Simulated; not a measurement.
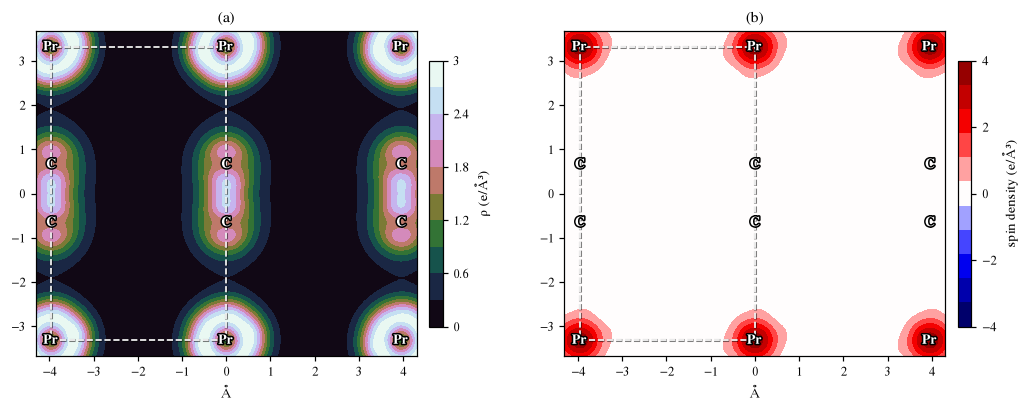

Figure 1: PrC2. (a) valence charge density (pseudo); (b) magnetisation density (up minus down) on the (010) plane of the conventional cell.

Space group I4/mmm; a structure from a database of computed crystals, not necessarily the ambient phase; computed pressure about −12 GPa in this cell; the SCF solution may not be the lowest one; no Hubbard U on the f states and no spin–orbit coupling; the program warned that a lower state may break the symmetry and an open shell was started evenly filled; spin-polarised.

Computed with an electronic-structure code, Kohn-Sham DFT of a periodic cell, PBEsol, built-in PAW.

In a PAW calculation such maps are meaningful between the atoms, not at the nuclei.

Input file:

```
crystal:
  lattice:
    - [-1.9788200508, 1.9788200508, 3.3182755716]
    - [1.9788200508, -1.9788200508, 3.3182755716]
    - [1.9788200508, 1.9788200508, -3.3182755716]
  atoms:
    - { symbol: Pr, position: [0.0, 0.0, 0.0], spin: 2.0 }
    - { symbol: C, position: [0.5989802, 0.5989802, 0.0] }
    - { symbol: C, position: [0.4010198, 0.4010198, 0.0] }
hamiltonian:
  xc: pbesol
  pseudopotentials: { kind: paw }
magnetization:
  spin_polarized: true
kpoints:
  mp_grid: { grid: [10, 10, 10] }
scf:
  occupations: { method: fermi_dirac, width: 0.05 }
output:
  forces: true
  stress: true
  eigenvalues: true
  write_density: true
  write_potential: true
  elf: true
  volumetric_format: npy
```

Launched as:

```sh
dft run input.yaml --threads 2 --pin off --max-ram 5632MiB --backend cpu --events-out ev --progress --plain --runs-dir out
```

Below, planes, directions and counts refer to the conventional cell (a = 3.96 Å, b = 3.96 Å, c = 6.64 Å, α = 90.00°, β = 90.00°, γ = 90.00°).

> What does the map show?

The section cuts through Pr and C sites.
C–C (1.31 Å): the density is about 2.4 e/Å³ at the midpoint.
Pr–C (2.66 Å): ρ at the midpoint is about 0.31 e/Å³.
Between the atoms the lowest density in this plane is 0.04 e/Å³.
The spin density sits on Pr: +2.1 μB (×2) in one cell of 6 atoms: parallel moments, as they must be, since the calculation's own cell holds one magnetic site. The cell of the calculation (3 atoms) carries 2.3 μB of net spin moment.

The PBEsol single point behind this (3 atoms in its input) took 67 s of wall time on 2 threads of AMD EPYC 7R43 (Zen 3), with a peak memory of 0.72 GiB. The host was shared, and the program was a development build.
